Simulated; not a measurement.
# Single-point calculation, with input and output: Al$_{12}$H (part 1 of 2)

The run: single-point calculation of Al$_{12}$H (slab, 13 atoms in the cell). Method and program: DFT PBE, scalar-relativistic, plane waves, PAW, PAW set soft_1, spin-polarised.

The structure derives from an entry of the Crystallography Open Database. Figures and captions count atoms from 1; the log counts them from 0 in places.

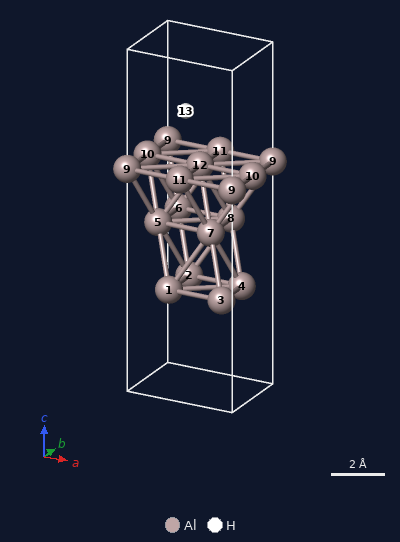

**Figure 1.** The structure (ball-and-stick view of the cell of the calculation, with the vacuum cut short, seen slightly off an axis; atoms are numbered from 1 in the order of the input). An atom can appear more than once, as a periodic image.

The input
```yaml
crystal:
  lattice:
    - [5.7135165838, 0.0, 0.0]
    - [-2.8567582919, 4.9480505065, 0.0]
    - [0.0, 0.0, 21.6013781936]
  atoms:
    - { symbol: Al, position: [0.3333333333, 0.1666666667, 0.1851733702] }
    - { symbol: Al, position: [0.3333333333, 0.6666666667, 0.1851733702] }
    - { symbol: Al, position: [0.8333333333, 0.1666666667, 0.1851733702] }
    - { symbol: Al, position: [0.8333333333, 0.6666666667, 0.1851733702] }
    - { symbol: Al, position: [0.1666666667, 0.3333333333, 0.2916813828] }
    - { symbol: Al, position: [0.1666666667, 0.8333333333, 0.2916813828] }
    - { symbol: Al, position: [0.6666666667, 0.3333333333, 0.2916813828] }
    - { symbol: Al, position: [0.6666666667, 0.8333333333, 0.2916813828] }
    - { symbol: Al, position: [0.0, 0.0, 0.398186547] }
    - { symbol: Al, position: [0.0, 0.5, 0.398186547] }
    - { symbol: Al, position: [0.5, 0.0, 0.398186547] }
    - { symbol: Al, position: [0.5, 0.5, 0.398186547] }
    - { symbol: H, position: [0.2777777778, -0.2777777778, 0.475496429], spin: 1.0 }
basis:
  ecutwfc: 420
kpoints:
  mp_grid: { grid: [6, 6, 1] }
hamiltonian:
  xc: pbe
  pseudopotentials: { kind: paw, paw: { folder: soft_1 } }
scf:
  occupations: { method: gaussian, width: 0.1 }
output:
  forces: true
  eigenvalues: true
  populations: true
  write_density: true
  write_potential: true
  elf: true
  volumetric_format: npy
magnetization:
  spin_polarized: true
efield:
  axis: 3
  dipole_correction: true
  ramp_width: 0.04
```

Machine: 4 threads of Arm Neoverse N1, 98 GiB of memory available, shared host.

Command:
```bash
dft run input.yaml --threads 4 --pin off --max-ram 12288MiB --backend cpu --events-out ev --progress --plain --runs-dir out
```

Log
```
Engine: dft, aarch64-unknown-linux-gnu
Pseudopotentials: kind: paw
Pseudopotential: Al, paw, valence charge 3, recommended cutoff 420 eV (normal), [file]
Pseudopotential: H, paw, valence charge 1, recommended cutoff 420 eV (normal), [file]
Functional definition: PBE
  parameter kappa = 0.804
  parameter beta = 0.06672455060314922
  exchange = pbe_x(kappa = kappa, mu = beta*pi^2/3)
  correlation = pbe_c(beta = beta)
Crystal: 13 atoms, lattice volume = 610.688 Å³
Basis set: ecut = 420 eV, 12013 PW (Γ), exchange–correlation on 80×80×300 points (8 copies of the dense FFT grid, shifted against one another)
Bands: 32, of which v1, the nominal top of the filled ones, is band 19 counted from 1 (18 counted from 0)
Symmetry: 2 space group operations
k-points: 13 of 36 (time reversal used)
Non-local potential: Al, projectors of the file, l = 0: 2, l = 1: 2, l = 2: 1
Non-local potential: H, projectors of the file, l = 0: 2, l = 1: 1
PAW form: soft (Blöchl's): semilocal exchange-correlation on the pseudo side does not see the compensation charge
PAW one-centre angular grid: Al, 110 points (default); XC on 64 Gauss nodes
PAW one-centre angular grid: H, 110 points (default); XC on 64 Gauss nodes
Initial density: superposition of atomic densities (neutral atoms: chi_scale 0, normalization atom)
Starting moments: Σ|m| = 1 μB on 1 of 13 sites
Initial wavefunctions: pseudopotential atomic-orbital guess
Functional: x = pbe(κ = 0.804, μ = 0.2195149727645171), c = pbe(β = 0.06672455060314922)
SCF iter   1: F=—  HF=-6463.777210 eV  |F-HF|=—  |Δ(HF+E_count)|=         —  Δρ=9.39e-3 (↑9.31e-3 ↓9.39e-3)  dr2=1.23e1  dr2_m=7.39e-2  M=0.394 μB ∫|m|=0.699 μB  β_m=0.30  ethr=3.10e-3  p=0.000 e·Å  D=2.33e-8 V/Å  ΔV_dip=-0.00 eV  dr2_dipole=2.28e-3  V_vac-E_F(+/−)=6.44/6.44 eV  ⟨swp⟩=9.0  Hψ=5323  notcnv=0
efield: sawtooth ramp at fractional position 0.8103 (placed from the atoms, in the widest stretch of the axis that holds none; the zero of the levels goes with the place), width 0.0400; the density the first Hamiltonian is built on has a dipole p = 0.000 e·Å; the dipole correction subtracts the counter field D = 2.33e-8 V/Å, which shifts the + side's vacuum level by -0.00 eV against the − side's; the planar-averaged density in the ramp window peaks in size at 5.0e-7 e/Å³
preconditioner: auto → LDOS  [metal: Δε(μ)=0.024 eV  Ē_g=6.586 eV  σ=0.100 eV  W_gap=0.13  n_scr=52 (ndim 8)  ℏωp=9.1 eV  f_vac=0.518  D(μ)=4.70/eV (n_scr^D=8)]
spin=Collinear: LDOS preconditioning applied to the charge; magnetization (m = ρ↑ − ρ↓) channel mixes plain (no charge-response kernel on spin).
SCF iter   2: F=—  HF=-6462.581449 eV  |F-HF|=—  |Δ(HF+E_count)|=    1.20e0  Δρ=7.56e-3 (↑6.21e-3 ↓7.56e-3)  dr2=4.11e0  dr2_m=7.76e-2  M=0.263 μB ∫|m|=0.570 μB  β_m=0.30  ethr=3.10e-3  p=-0.021 e·Å  D=-6.22e-3 V/Å  ΔV_dip=0.13 eV  dr2_dipole=7.24e-3  V_vac-E_F(+/−)=5.57/5.43 eV  ⟨swp⟩=2.8  Hψ=1457  notcnv=0  defer=135  κ⁻¹=1.0e0(r=1)
SCF iter   3: F=—  HF=-6462.032112 eV  |F-HF|=—  |Δ(HF+E_count)|=   5.49e-1  Δρ=5.83e-3 (↑3.07e-3 ↓5.83e-3)  dr2=2.47e-1  dr2_m=7.83e-2  M=0.109 μB ∫|m|=0.460 μB  β_m=0.30  ethr=3.10e-3  p=-0.050 e·Å  D=-1.48e-2 V/Å  ΔV_dip=0.32 eV  dr2_dipole=1.40e-3  V_vac-E_F(+/−)=4.44/4.12 eV  ⟨swp⟩=3.4  Hψ=1458  notcnv=0  defer=135  κ⁻¹=4.0e-3(r=2)
SCF iter   4: F=—  HF=-6462.136998 eV  |F-HF|=—  |Δ(HF+E_count)|=   1.05e-1  Δρ=4.53e-3 (↑2.23e-3 ↓4.53e-3)  dr2=1.61e-1  dr2_m=5.49e-2  M=0.087 μB ∫|m|=0.385 μB  β_m=0.30  ethr=6.69e-4  p=-0.042 e·Å  D=-1.25e-2 V/Å  ΔV_dip=0.27 eV  dr2_dipole=1.22e-2  V_vac-E_F(+/−)=4.54/4.27 eV  ⟨swp⟩=3.3  Hψ=1661  notcnv=0  defer=116  κ⁻¹=3.5e-3(r=3)
SCF iter   5: F=—  HF=-6462.180175 eV  |F-HF|=—  |Δ(HF+E_count)|=   4.32e-2  Δρ=3.51e-3 (↑1.90e-3 ↓3.51e-3)  dr2=9.76e-2  dr2_m=3.79e-2  M=0.065 μB ∫|m|=0.330 μB  β_m=0.30  ethr=4.34e-4  p=-0.046 e·Å  D=-1.36e-2 V/Å  ΔV_dip=0.29 eV  dr2_dipole=1.41e-2  V_vac-E_F(+/−)=4.45/4.16 eV  ⟨swp⟩=1.4  Hψ=819  notcnv=0  defer=116  κ⁻¹=9.9e-5(r=4)
SCF iter   6: F=—  HF=-6462.205066 eV  |F-HF|=—  |Δ(HF+E_count)|=   2.49e-2  Δρ=2.77e-3 (↑1.64e-3 ↓2.77e-3)  dr2=2.30e-2  dr2_m=2.68e-2  M=0.044 μB ∫|m|=0.283 μB  β_m=0.30  ethr=2.64e-4  p=-0.058 e·Å  D=-1.72e-2 V/Å  ΔV_dip=0.37 eV  dr2_dipole=5.50e-3  V_vac-E_F(+/−)=4.39/4.02 eV  ⟨swp⟩=2.4  Hψ=945  notcnv=0  defer=116  κ⁻¹=8.3e-6(r=5)
SCF iter   7: F=—  HF=-6462.226499 eV  |F-HF|=—  |Δ(HF+E_count)|=   2.14e-2  Δρ=2.06e-3 (↑1.60e-3 ↓2.06e-3)  dr2=8.94e-3  dr2_m=1.86e-2  M=0.029 μB ∫|m|=0.244 μB  β_m=0.30  ethr=6.21e-5  p=-0.066 e·Å  D=-1.95e-2 V/Å  ΔV_dip=0.42 eV  dr2_dipole=1.57e-3  V_vac-E_F(+/−)=4.43/4.01 eV  ⟨swp⟩=1.7  Hψ=929  notcnv=0  defer=116  κ⁻¹=7.3e-6(r=6)
SCF iter   8: F=—  HF=-6462.240890 eV  |F-HF|=—  |Δ(HF+E_count)|=   1.44e-2  Δρ=1.68e-3 (↑1.37e-3 ↓1.68e-3)  dr2=2.34e-3  dr2_m=1.30e-2  M=0.020 μB ∫|m|=0.209 μB  β_m=0.35  ethr=2.42e-5  p=-0.069 e·Å  D=-2.03e-2 V/Å  ΔV_dip=0.44 eV  dr2_dipole=5.28e-4  V_vac-E_F(+/−)=4.41/3.97 eV  ⟨swp⟩=2.1  Hψ=1103  notcnv=0  defer=118
Mixer restart at iter 8: flushing history
spin-set hold released at iteration 8 (site moments contracting): the magnetisation degrees of freedom join the quasi-Newton model from the next iteration; the mixer history was flushed
SCF iter   9: F=—  HF=-6462.252336 eV  |F-HF|=—  |Δ(HF+E_count)|=   1.14e-2  Δρ=1.35e-3 (↑1.10e-3 ↓1.35e-3)  dr2=1.29e-3  dr2_m=8.43e-3  M=0.013 μB ∫|m|=0.175 μB  β_m=0.57  ethr=6.32e-6  p=-0.070 e·Å  D=-2.08e-2 V/Å  ΔV_dip=0.45 eV  dr2_dipole=3.34e-4  V_vac-E_F(+/−)=4.41/3.96 eV  ⟨swp⟩=2.2  Hψ=1153  notcnv=0  defer=118
density mixer auto → msr1: a metal under ldos (density of states about μ 0.94 of a free-electron gas's, 52 screened modes)
SCF iter  10: F=—  HF=-6462.272806 eV  |F-HF|=—  |Δ(HF+E_count)|=   2.05e-2  Δρ=3.00e-4 (↑3.00e-4 ↓2.19e-4)  dr2=2.78e-4  dr2_m=3.73e-4  M=-0.004 μB ∫|m|=0.053 μB  β_m=0.65  ethr=3.48e-6  p=-0.075 e·Å  D=-2.21e-2 V/Å  ΔV_dip=0.48 eV  dr2_dipole=5.78e-5  V_vac-E_F(+/−)=4.42/3.94 eV  ⟨swp⟩=3.7  Hψ=1679  notcnv=0  defer=118
SCF iter  11: F=—  HF=-6462.273862 eV  |F-HF|=—  |Δ(HF+E_count)|=   1.06e-3  Δρ=1.03e-4 (↑1.03e-4 ↓7.10e-5)  dr2=3.68e-5  dr2_m=3.96e-5  M=-0.005 μB ∫|m|=0.023 μB  β_m=0.83  ethr=7.52e-7  p=-0.075 e·Å  D=-2.21e-2 V/Å  ΔV_dip=0.48 eV  dr2_dipole=5.79e-6  V_vac-E_F(+/−)=4.42/3.94 eV  ⟨swp⟩=3.1  Hψ=1531  notcnv=0  defer=120
SCF iter  12: F=—  HF=-6462.274057 eV  |F-HF|=—  |Δ(HF+E_count)|=   1.95e-4  Δρ=2.85e-5 (↑2.08e-5 ↓2.85e-5)  dr2=1.64e-5  dr2_m=2.73e-6  M=-0.002 μB ∫|m|=0.007 μB  β_m=0.78  ethr=9.95e-8  p=-0.074 e·Å  D=-2.20e-2 V/Å  ΔV_dip=0.47 eV  dr2_dipole=2.04e-7  V_vac-E_F(+/−)=4.42/3.94 eV  ⟨swp⟩=3.0  Hψ=1712  notcnv=0  defer=120
SCF iter  13: F=—  HF=-6462.274069 eV  |F-HF|=—  |Δ(HF+E_count)|=   1.15e-5  Δρ=1.17e-5 (↑9.74e-6 ↓1.17e-5)  dr2=3.92e-6  dr2_m=5.30e-7  M=-0.001 μB ∫|m|=0.003 μB  β_m=0.80  ethr=4.43e-8  p=-0.074 e·Å  D=-2.20e-2 V/Å  ΔV_dip=0.48 eV  dr2_dipole=8.79e-7  V_vac-E_F(+/−)=4.42/3.94 eV  ⟨swp⟩=2.0  Hψ=1175  notcnv=0  defer=120
SCF iter  14: F=—  HF=-6462.274072 eV  |F-HF|=—  |Δ(HF+E_count)|=   2.90e-6  Δρ=3.68e-6 (↑3.68e-6 ↓3.52e-6)  dr2=1.37e-7  dr2_m=6.52e-8  M=-0.001 μB ∫|m|=0.001 μB  β_m=0.78  ethr=1.06e-8  p=-0.074 e·Å  D=-2.20e-2 V/Å  ΔV_dip=0.48 eV  dr2_dipole=6.79e-9  V_vac-E_F(+/−)=4.42/3.94 eV  ⟨swp⟩=2.0  Hψ=1201  notcnv=0  defer=120
SCF iter  15: F=—  HF=-6462.274072 eV  |F-HF|=—  |Δ(HF+E_count)|=   3.67e-7  Δρ=1.40e-6 (↑1.40e-6 ↓1.28e-6)  dr2=1.35e-8  dr2_m=9.30e-9  M=-0.000 μB ∫|m|=0.001 μB  β_m=0.80  ethr=2.70e-10  p=-0.074 e·Å  D=-2.20e-2 V/Å  ΔV_dip=0.48 eV  dr2_dipole=1.25e-9  V_vac-E_F(+/−)=4.42/3.94 eV  ⟨swp⟩=29.9  Hψ=9164  notcnv=0
SCF iter  16: F=—  HF=-6462.274072 eV  |F-HF|=—  |Δ(HF+E_count)|=   6.56e-8  Δρ=5.70e-7 (↑5.35e-7 ↓5.70e-7)  dr2=6.18e-10  dr2_m=1.66e-9  M=-0.000 μB ∫|m|=0.000 μB  β_m=0.90  ethr=3.64e-11  p=-0.074 e·Å  D=-2.20e-2 V/Å  ΔV_dip=0.48 eV  dr2_dipole=3.21e-12  V_vac-E_F(+/−)=4.42/3.94 eV  ⟨swp⟩=11.0  Hψ=4965  notcnv=0
SCF iter  17: F=—  HF=-6462.274072 eV  |F-HF|=—  |Δ(HF+E_count)|=   1.18e-8  Δρ=1.43e-7 (↑1.43e-7 ↓1.30e-7)  dr2=3.82e-10  dr2_m=8.74e-11  M=-0.000 μB ∫|m|=0.000 μB  β_m=0.84  ethr=1.67e-12  p=-0.074 e·Å  D=-2.20e-2 V/Å  ΔV_dip=0.48 eV  dr2_dipole=2.47e-11  V_vac-E_F(+/−)=4.42/3.94 eV  ⟨swp⟩=9.2  Hψ=4551  notcnv=0
SCF iter  18: F=-6462.274072 eV  HF=-6462.274072 eV  |F-HF|=3.82e-11  |Δ(HF+E_count)|=  7.61e-10  Δρ=4.01e-8 (↑4.00e-8 ↓4.01e-8)  dr2=1.04e-11  dr2_m=8.21e-12  M=-0.000 μB ∫|m|=0.000 μB  ethr=1.03e-12  p=-0.074 e·Å  D=-2.20e-2 V/Å  ΔV_dip=0.48 eV  dr2_dipole=1.97e-13  V_vac-E_F(+/−)=4.42/3.94 eV  ⟨swp⟩=7.7  Hψ=3978  notcnv=0
SCF 1 converged in 18 iterations: F = -6462.274072 eV  dr2 = 1.04e-11
  greatest PAW one-centre occupation: 0.470 electrons in one spin orbital (limit 2), on the Al atom at site 11 (counted from 0), in its partial waves of l = 0
```

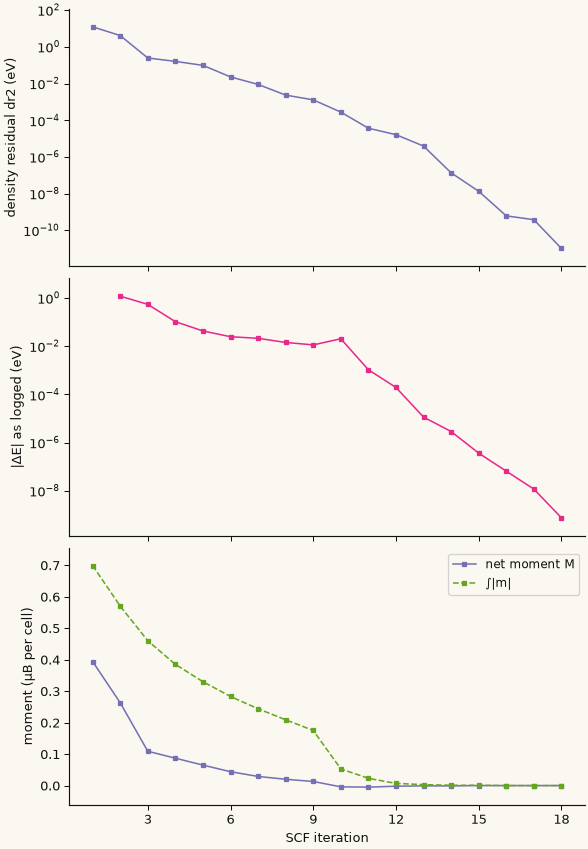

**Figure 2.** Convergence of the self-consistent field: density residual dr2, size of the energy change and magnetic moment against the SCF iteration. The residual falls at every step. The net moment goes from 0.4 to 0.0 μB per cell, and ∫|m| falls to zero.

The PBE single point behind this (13 atoms in its input) took 48 s of wall time on 4 threads of Arm Neoverse N1. The machine was shared with other jobs. The program was a development build.
